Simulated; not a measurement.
# ZnCr₂S₄: which moments are parallel?

Kalininite (ZnCr₂S₄) (space group Fd3̄m, No. 227). Collinear spins, PBE+U. Arrows show the moments; their direction in space is only a way to draw them. Other atoms are drawn small. Thin lines mark a cell that repeats in the calculation.

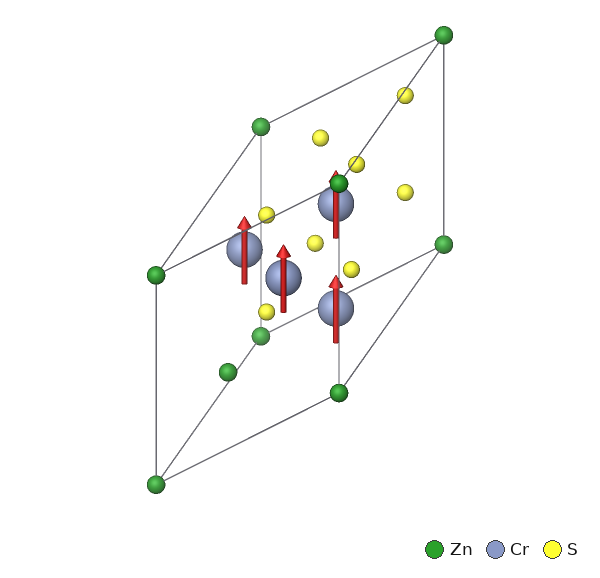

The Cr atoms carry 2.91 μB each, as the program attributes them to the atoms. Weaker moments, up to 0.13 μB on S, have no arrow. All Cr moments point the same way: the order is ferromagnetic. One run doesn't tell whether another order has a lower energy.

The run (SCF, PBE+U, spin-polarised, ZnCr2S4, 14 atoms, k-mesh 4×4×4, cutoff 420 eV) took 15 s on 4 threads of Arm Neoverse V1, shared host.
